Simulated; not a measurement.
# Collinear magnetic orders of Cr2CdSe4, part 2 of 2

Wanted: the moments of Cr2CdSe4 and the energy of each order that was tried.

Plane-wave spin-polarised DFT; first run at PBE with U = 3.5 eV on Cr d; each input names its own settings.

So far, largest site moment (μB): step 2 (run 1 (ferro ++++)) 3.14.

## Step 3: Run 2 (antiferro ++−−)

Level of this step: PBE with U = 3.5 eV on Cr d; plane-wave spin-polarised DFT, collinear, default PAW files, self-consistent single point.

Now an order with opposed moments, at the same cutoff and smearing.

The shells start from the occupation matrices of the lowest run so far, in the hope that the orders share one orbital state.

Contents of input.yaml:

```yaml
crystal:
  lattice:
    - [0.0, 5.37, 5.37]
    - [5.37, 0.0, 5.37]
    - [5.37, 5.37, 0.0]
  atoms:
    - { symbol: Cr, position: [0.625, 0.625, 0.625], spin: 3.0 }
    - { symbol: Cr, position: [0.125, 0.625, 0.625], spin: 3.0 }
    - { symbol: Cr, position: [0.625, 0.625, 0.125], spin: -3.0 }
    - { symbol: Cr, position: [0.625, 0.125, 0.625], spin: -3.0 }
    - { symbol: Cd, position: [0.0, 0.0, 0.0] }
    - { symbol: Cd, position: [0.25, 0.25, 0.25] }
    - { symbol: Se, position: [0.3894, 0.3894, 0.3894] }
    - { symbol: Se, position: [0.4182, 0.8606, 0.8606] }
    - { symbol: Se, position: [0.3894, 0.3894, 0.8318] }
    - { symbol: Se, position: [0.8606, 0.4182, 0.8606] }
    - { symbol: Se, position: [0.8318, 0.3894, 0.3894] }
    - { symbol: Se, position: [0.8606, 0.8606, 0.8606] }
    - { symbol: Se, position: [0.3894, 0.8318, 0.3894] }
    - { symbol: Se, position: [0.8606, 0.8606, 0.4182] }
magnetization:
  spin_polarized: true
kpoints:
  mp_grid: { grid: [6, 6, 6] }
hamiltonian:
  xc: pbe
  hubbard:
    occupation_matrices:
      a0_more:
        matrix:
          - [0.5719, -0.0003, -0.0003, 0.0, -0.0006]
          - [-0.0003, 0.9876, -0.0015, -0.0005, 0.0015]
          - [-0.0003, -0.0015, 0.9876, 0.0005, 0.0015]
          - [0.0, -0.0005, 0.0005, 0.5719, 0.0]
          - [-0.0006, 0.0015, 0.0015, 0.0, 0.9876]
      a0_less:
        matrix:
          - [0.2363, -0.0023, -0.0023, 0.0, -0.0045]
          - [-0.0023, 0.047, 0.0008, -0.0039, -0.0008]
          - [-0.0023, 0.0008, 0.047, 0.0039, -0.0008]
          - [0.0, -0.0039, 0.0039, 0.2363, 0.0]
          - [-0.0045, -0.0008, -0.0008, 0.0, 0.047]
      a1_more:
        matrix:
          - [0.5719, 0.0003, -0.0003, 0.0, 0.0006]
          - [0.0003, 0.9876, 0.0015, 0.0005, 0.0015]
          - [-0.0003, 0.0015, 0.9876, 0.0005, -0.0015]
          - [0.0, 0.0005, 0.0005, 0.5719, 0.0]
          - [0.0006, 0.0015, -0.0015, 0.0, 0.9876]
      a1_less:
        matrix:
          - [0.2363, 0.0023, -0.0023, 0.0, 0.0045]
          - [0.0023, 0.047, -0.0008, 0.0039, -0.0008]
          - [-0.0023, -0.0008, 0.047, 0.0039, 0.0008]
          - [0.0, 0.0039, 0.0039, 0.2363, 0.0]
          - [0.0045, -0.0008, 0.0008, 0.0, 0.047]
      a2_more:
        matrix:
          - [0.5719, 0.0003, 0.0003, 0.0, -0.0006]
          - [0.0003, 0.9876, -0.0015, 0.0005, -0.0015]
          - [0.0003, -0.0015, 0.9876, -0.0005, -0.0015]
          - [0.0, 0.0005, -0.0005, 0.5719, 0.0]
          - [-0.0006, -0.0015, -0.0015, 0.0, 0.9876]
      a2_less:
        matrix:
          - [0.2363, 0.0023, 0.0023, 0.0, -0.0045]
          - [0.0023, 0.047, 0.0008, 0.0039, 0.0008]
          - [0.0023, 0.0008, 0.047, -0.0039, 0.0008]
          - [0.0, 0.0039, -0.0039, 0.2363, 0.0]
          - [-0.0045, 0.0008, 0.0008, 0.0, 0.047]
      a3_more:
        matrix:
          - [0.5719, -0.0003, 0.0003, 0.0, 0.0006]
          - [-0.0003, 0.9876, 0.0015, -0.0005, -0.0015]
          - [0.0003, 0.0015, 0.9876, -0.0005, 0.0015]
          - [0.0, -0.0005, -0.0005, 0.5719, 0.0]
          - [0.0006, -0.0015, 0.0015, 0.0, 0.9876]
      a3_less:
        matrix:
          - [0.2363, -0.0023, 0.0023, 0.0, 0.0045]
          - [-0.0023, 0.047, -0.0008, -0.0039, 0.0008]
          - [0.0023, -0.0008, 0.047, -0.0039, -0.0008]
          - [0.0, -0.0039, -0.0039, 0.2363, 0.0]
          - [0.0045, 0.0008, -0.0008, 0.0, 0.047]
    sites:
      - { site: 0, l: d, u_eff: 3.5, starting_ns: [{ spin: up, occupation_matrix: a0_more }, { spin: down, occupation_matrix: a0_less }] }
      - { site: 1, l: d, u_eff: 3.5, starting_ns: [{ spin: up, occupation_matrix: a1_more }, { spin: down, occupation_matrix: a1_less }] }
      - { site: 2, l: d, u_eff: 3.5, starting_ns: [{ spin: up, occupation_matrix: a2_less }, { spin: down, occupation_matrix: a2_more }] }
      - { site: 3, l: d, u_eff: 3.5, starting_ns: [{ spin: up, occupation_matrix: a3_less }, { spin: down, occupation_matrix: a3_more }] }
scf:
  occupations: { method: fermi_dirac, width: 0.1 }
  lower_state_search: "off"
checkpoint:
  write: ground.run
  compress: false
  write_wavefunctions: false
  write_every: 100000
```

Started as:

```
$ dft run input.yaml --threads 8 --pin off --max-ram 15360MiB --backend cpu --events-out ev --progress --plain --runs-dir out
```

Numbers of over 12 decimals in the logs are rounded to 6 here.

The program printed:

```text
Warning: crystal.symmetry: narrowed to the stabiliser of the occupation matrices — unitary ops 8 → 4, anti-unitary 8 → 4; lowered by the specified shells (site 0, l: d), (site 1, l: d), (site 2, l: d), (site 3, l: d); largest admitted image defect 4.4e-16, smallest excluded 7.3e-5 — at a rounding scale rather than a splitting's, so precision (not physics) most likely lowered the group: (i) a fixed point transcribed at too few decimals — re-emit the block at full precision (to 7 decimals or more, rounded to nearest) from a symmetrised source (a converged report's `n_mat` / `n_mat_spinor`) (of a frozen-density pass: [rest of the remark cut]
[...]
Crystal: 14 atoms, lattice volume = 309.708 Å³
Basis set: ecut = 420 eV, 5985 PW (Γ)
Bands: 142, of which v1, the nominal top of the filled ones, is band 112 counted from 1 (111 counted from 0)
Symmetry: 4 space group operations
k-points: 68 of 216
[...]
Starting moments: Σ|m| = 12 μB on 4 of 14 sites
[...]
SCF iter   1: F=—  HF=-73772.232913 eV  |F-HF|=—  |Δ(HF+E_count)|=         —  Δρ=3.07e-2 (↑3.07e-2 ↓3.07e-2)  dr2=7.10e0  dr2_m=9.18e-1  M=0.000 μB ∫|m|=15.046 μB  β_m=1.00  ethr=3.10e-3  ⟨swp⟩=5.0  Hψ=62625  notcnv=0  defer=104
[...]
SCF iter   2: F=—  HF=-73772.523393 eV  |F-HF|=—  |Δ(HF+E_count)|=   2.90e-1  Δρ=1.71e-2 (↑1.71e-2 ↓1.71e-2)  dr2=3.09e0  dr2_m=2.57e-2  M=-0.000 μB ∫|m|=15.433 μB  β_m=1.00  ethr=3.10e-3  ⟨swp⟩=2.0  Hψ=29411  notcnv=0  defer=1898
[...]
spin=Collinear: Resta preconditioning applied to the charge; magnetization (m = ρ↑ − ρ↓) channel mixes plain (no charge-response kernel on spin).
SCF iter   3: F=—  HF=-73772.100994 eV  |F-HF|=—  |Δ(HF+E_count)|=   4.22e-1  Δρ=7.08e-3 (↑7.08e-3 ↓7.08e-3)  dr2=5.46e-1  dr2_m=3.14e-3  M=0.000 μB ∫|m|=15.591 μB  β_m=1.00  ethr=1.38e-3  ⟨swp⟩=2.6  Hψ=34891  notcnv=0  defer=1898
[...]
SCF iter   5: F=—  HF=-73772.175684 eV  |F-HF|=—  |Δ(HF+E_count)|=   4.07e-2  Δρ=1.16e-3 (↑1.16e-3 ↓1.16e-3)  dr2=1.84e-2  dr2_m=6.73e-4  M=-0.000 μB ∫|m|=15.499 μB  β_m=0.30  ethr=8.15e-5  ⟨swp⟩=2.0  Hψ=37394  notcnv=0  defer=2132
[...]
spin-set hold released at iteration 5 (site moments contracting): the magnetisation degrees of freedom join the quasi-Newton model from the next iteration; the mixer history was flushed
SCF iter   6: F=—  HF=-73772.219077 eV  |F-HF|=—  |Δ(HF+E_count)|=   4.34e-2  Δρ=7.96e-4 (↑7.96e-4 ↓7.96e-4)  dr2=9.45e-3  dr2_m=4.16e-4  M=0.000 μB ∫|m|=15.480 μB  β_m=0.65  ethr=8.20e-6  ⟨swp⟩=1.8  Hψ=19798  notcnv=0  defer=2134
[...]
SCF iter  16: F=-73772.272857 eV  HF=-73772.272857 eV  |F-HF|=8.37e-9  |Δ(HF+E_count)|=   4.81e-7  Δρ=6.50e-7 (↑6.50e-7 ↓4.65e-7)  dr2=9.44e-9  dr2_m=9.05e-11  M=0.000 μB ∫|m|=15.259 μB  ethr=2.10e-11  ⟨swp⟩=1.0  Hψ=53685  notcnv=0
SCF 1 converged in 16 iterations: F = -73772.272857 eV  dr2 = 9.44e-9
[...]
SCF converged after 16 iterations
an eigenvalue changed by more than its tolerance at an iteration that met the thresholds in force, so the SCF went on 2 times, its first undamped step at iteration 14: the last check found none over its tolerance
Magnetization: 0.0000 μB (112.0000 up, 112.0000 down)
Absolute magnetization: 15.2604 μB (∫|ρ↑−ρ↓|, with the PAW one-centre terms)
[...]
Per-site moments (μB) at R_I (Å): [(3.080665, 1.047659), (3.080665, 1.047659), (-3.080661, 1.047659), (-3.080661, 1.047659), (-9.254479861423078e-8, 1.069674), (-9.254479861595404e-8, 1.069674), (0.056736, 1.047659), (0.056736, 1.047659), (-0.056737, 1.047659), (-0.056737, 1.047659), (0.056736, 1.047659), (0.056736, 1.047659), (-0.056737, 1.047659), (-0.056737, 1.047659)]
Free energy (F): -73772.272857 eV
[...]
Internal energy: -73772.260113 eV  (E = F + TS)
E sigma→0 (E₀):  -73772.266485 eV
Entropy (-TS):   -0.012745 eV (-0.910 meV/atom)
Fermi energy:    9.828446 eV
[...]
--- Specified on-site occupations, and those of the state reported ---
  electrons in the specified blocks: 18.8808 specified, 18.8460 found
  site 2 (l=d) ↓: largest change of an orbital's occupation 0.0316; electrons 4.1066 specified, 4.0732 found; spectral distance 0.0323
[...]
site 0 (l=d) ↑: largest change of an orbital's occupation 0.0316; electrons 4.1066 specified, 4.0732 found; spectral distance 0.0323
[...]
Occupation matrices written to <dir>
```

Wall time 1.9 min (8 threads of Arm Neoverse V2, shared host); peak memory 5.5 GiB.

Site moment by atom:

```tsv
atom	site moment (μB)
Cr1	3.08
Cr2	3.08
Cr3	-3.08
Cr4	-3.08
Cd5	0.00
Cd6	0.00
Se7	0.06
Se8	0.06
Se9	-0.06
Se10	-0.06
Se11	0.06
Se12	0.06
Se13	-0.06
Se14	-0.06
```

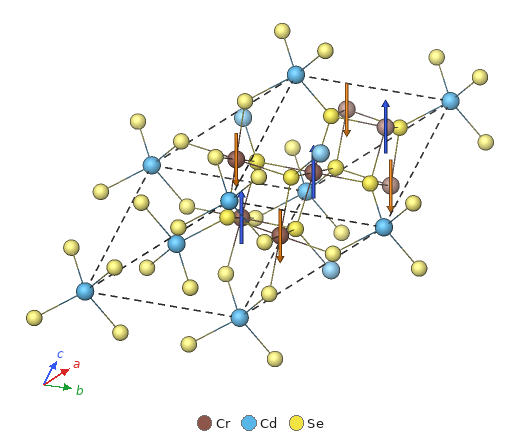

Site moment as arrows, the longest 3.08 μB. Up and down stand for the sign. Arrows give size and sign along the axis of quantisation, drawn up and down the page. The two directions have two colours. Some periodic images of atoms are drawn too.

The run ends antiferromagnetic, with moments up to 3.08 μB, 20.2 meV an atom above the first run in free energy.

## Step 4: Start 3: ferri +++−

The density is converged from the given moments; the state reached depends on that start.

To compare like with like, the orbital state of the lowest run so far is carried over.

input.yaml: that of step 3 with these lines changed.

```diff
@@ -8,3 +8,3 @@
     - { symbol: Cr, position: [0.125, 0.625, 0.625], spin: 3.0 }
-    - { symbol: Cr, position: [0.625, 0.625, 0.125], spin: -3.0 }
+    - { symbol: Cr, position: [0.625, 0.625, 0.125], spin: 3.0 }
     - { symbol: Cr, position: [0.625, 0.125, 0.625], spin: -3.0 }
@@ -87,3 +87,3 @@
       - { site: 1, l: d, u_eff: 3.5, starting_ns: [{ spin: up, occupation_matrix: a1_more }, { spin: down, occupation_matrix: a1_less }] }
-      - { site: 2, l: d, u_eff: 3.5, starting_ns: [{ spin: up, occupation_matrix: a2_less }, { spin: down, occupation_matrix: a2_more }] }
+      - { site: 2, l: d, u_eff: 3.5, starting_ns: [{ spin: up, occupation_matrix: a2_more }, { spin: down, occupation_matrix: a2_less }] }
       - { site: 3, l: d, u_eff: 3.5, starting_ns: [{ spin: up, occupation_matrix: a3_less }, { spin: down, occupation_matrix: a3_more }] }
```

The program printed:

```text
[...]
Crystal: 14 atoms, lattice volume = 309.708 Å³
Basis set: ecut = 420 eV, 5985 PW (Γ)
Bands: 142, of which v1, the nominal top of the filled ones, is band 112 counted from 1 (111 counted from 0)
Symmetry: 4 space group operations
k-points: 68 of 216
[...]
Starting moments: Σ|m| = 12 μB on 4 of 14 sites
[...]
Free energy (F): -73772.342946 eV
[...]
Internal energy: -73772.327809 eV  (E = F + TS)
E sigma→0 (E₀):  -73772.335378 eV
Entropy (-TS):   -0.015137 eV (-1.081 meV/atom)
Fermi energy:    9.820802 eV
[...]
--- Specified on-site occupations, and those of the state reported ---
  electrons in the specified blocks: 18.8808 specified, 18.8542 found
[...]
Occupation matrices written to <dir>
[key lines of the parts left out:]
SCF converged after 15 iterations
Magnetization: 6.0036 μB (115.0018 up, 108.9982 down)
```

Run time: 94 s. Hardware: 8 threads; peak memory 5.5 GiB.

Site moment by atom:

```tsv
atom	site moment (μB)
Cr1	3.11
Cr2	3.11
Cr3	3.11
Cr4	-3.05
Cd5	0.00
Cd6	0.00
Se7	-0.06
Se8	-0.06
Se9	-0.06
Se10	-0.18
Se11	-0.06
Se12	-0.06
Se13	-0.18
Se14	-0.06
```

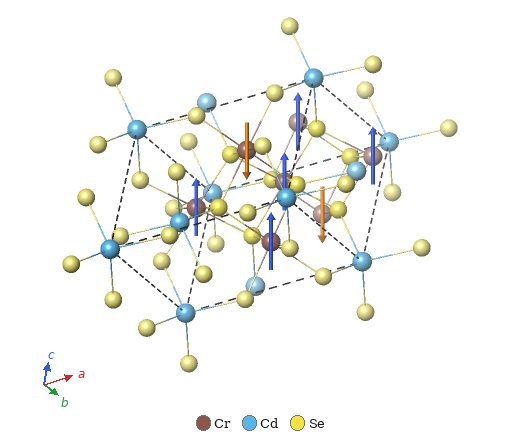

Site moment as arrows, the longest 3.11 μB. Up and down stand for the sign. Arrows give size and sign along the axis of quantisation, drawn up and down the page. The two directions have two colours. Some periodic images of atoms are drawn too.

The run ends ferrimagnetic, with moments up to 3.11 μB, 15.2 meV an atom above the first run in free energy.

## Step 5: Energies of the orders

Lowest of the starts tried; no proof of the ground state. Ranking, by row:

```tsv
typed order	final state	order kept	energy over the lowest (meV an atom)	energy (meV a magnetic atom)	largest moment (μB)	net moment (μB a cell)	atoms
ferro ++++	ferromagnetic	yes	0	0	3.145	12.01	14
ferri +++-	ferrimagnetic	yes	15.15	53.04	3.113	6.004	14
antiferro ++--	antiferromagnetic	yes	20.16	70.56	3.081	0	14
```

## Step 6: Against a Heisenberg model

Couplings from a run on the lowest state (constrained moments), the nearest shells, then any above a tenth of the largest J:

```tsv
pair	distance (Å)	mean J (meV)	range within the shell (meV)
Cr–Cr	3.80	9.02	0
Cr–Cr	6.58	0.0958	0
Cr–Cr	7.59	-0.574	0.099
Cr–Cr	8.49	-0.0188	0
Cr–Cr	10.05	-0.00514	0
```

With E = −Σ J e·e over ordered pairs, summed pair by pair out to 10.74 Å, the orders cost (meV a magnetic atom):

```tsv
typed order	self-consistent	from the couplings
ferro ++++	0.0	0.0
ferri +++-	53.0	54.9
antiferro ++--	70.6	73.2
```

## Step 7: Results

| Item | Value |
| --- | --- |
| lowest state found | ferromagnetic (typed ferro ++++) |
| largest site moment in that state | 3.14 μB |
| net moment a cell in that state | 12.0 μB |
| next state | ferrimagnetic, 53.0 meV a magnetic atom higher |

In words: Of the runs that finished, the ferromagnetic state from the start «ferro ++++» lies lowest, with moments up to 3.14 μB, 53 meV a magnetic atom below the next, a ferrimagnetic state. The moments on Cr change by no more than 4 % between the orders, so they keep their size. The couplings rank the orders as the self-consistent runs do; the largest miss is 2.68 meV, on an order at 70.6 meV.

**Limits.** Only 3 distinct end states were reached, which is no proof of the ground state: further patterns and wavevectors are not in the ranking. The cell is a database entry; whether it is the phase that this substance takes at low temperature was not checked, so the results belong to this structure alone.

[Logs and program files are shortened in this print: banners, set-up blocks, solver, clock and traceback lines can be left out without a mark of their own.]

[Logs are printed without paths, hosts, clocks, repeated set-up lines and the standing remarks that a program may print on its own settings, such as how far it seeks lower states.]

[Hosts, paths, dates, database ids (printed as entryN), source tags and the programs' standing remarks are cut or masked in the printed files.]

[Where a cell is said to come from a database of computed structures, the database is the Materials Project.]
